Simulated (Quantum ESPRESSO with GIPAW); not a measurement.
# Assigning the 17O lines of SrHfO3

The values are calculated: DFT, PBEsol, plane-wave PAW (pslibrary 1.0.0 recipes), scalar-relativistic, GIPAW shieldings (Quantum ESPRESSO with GIPAW, a patched development version). Shieldings are without the macroscopic shape term, which is common to all sites.

```
Hf Sr O
1.0
    -2.86399    2.86399    4.13294
     2.86399   -2.86399    4.13294
     2.86399    2.86399   -4.13294
Hf Sr O
2 2 6
Cartesian
  0.0000 0.0000 0.0000
  0.0000 0.0000 4.1329
  0.0000 2.8640 2.0665
  2.8640 0.0000 2.0665
  0.0000 0.0000 2.0665
  0.0000 0.0000 6.1994
  1.7158 -1.1482 4.1329
  1.1482 1.7158 4.1329
  1.7158 1.1482 0.0000
  1.1482 4.0122 0.0000
```

The cell is a computed entry of the Materials Project; it need not be the form that is stable at ambient conditions. The coordinates shown are those after relaxation (atoms relaxed).

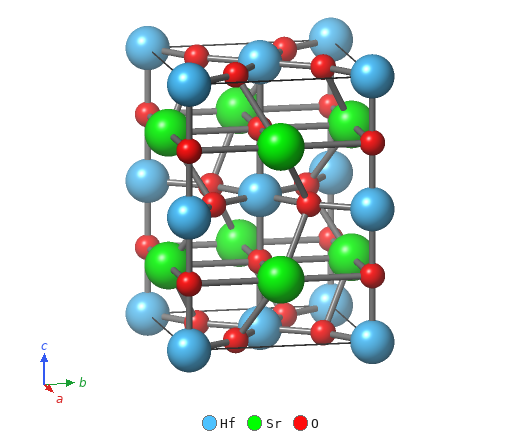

The structure (hafnium blue, strontium green, oxygen red). Some periodic images of atoms are drawn too.

The O sites:

| site | atom no. | atoms in cell | site symmetry | surroundings | bonds (Å) |
| --- | --- | --- | --- | --- | --- |
| O(1) | 5 | 2 | 422 | bound to Hf2Sr4 | 2.07 to 2.86 |
| O(2) | 7 | 4 | m2m | bound to Hf2Sr4 | 2.06 to 3.19 |

The lines to be assigned:

| line | σ_iso (ppm) | relative area | span (ppm) | skew |
| --- | --- | --- | --- | --- |
| A | -75.3 | 1 | 228.4 | 1.00 |
| B | -87.3 | 2 | 251.5 | 0.82 |

Q: Assign the lines to the sites.

The calculated assignment is A is O(1) (bound to Hf2Sr4); B is O(2) (bound to Hf2Sr4). The areas settle A and B, whose multiplicities are unique. O(1) lies on an axis of order three or more, which demands an axial or isotropic tensor.

Wall times in the study that this comes from, which may hold more runs than are used here (PBEsol, SrHfO3, 10 atoms, k-mesh 5×5×5, cutoff 55 Ry), all on 4 MPI ranks of Arm Neoverse V2, shared host:

| program | run | wall time |
| --- | --- | --- |
| Quantum ESPRESSO | SCF | 3.7 min |
| Quantum ESPRESSO's gipaw.x | NMR shieldings | 20 min |

Each time is that of one step. Some steps read the files of earlier runs, which need not all be listed here.

[Banner, clock, file and message-heading lines were taken out of the pw.x and gipaw.x logs.]

[Logs are printed without paths, hosts, clocks, repeated set-up lines and the standing remarks that a program may print on its own settings, such as how far it seeks lower states.]

[Hosts, paths, dates, database ids (printed as entryN), source tags and the programs' standing remarks are cut or masked in the printed files.]

[This study's Quantum ESPRESSO runs used a patched development version (8.0dev).]
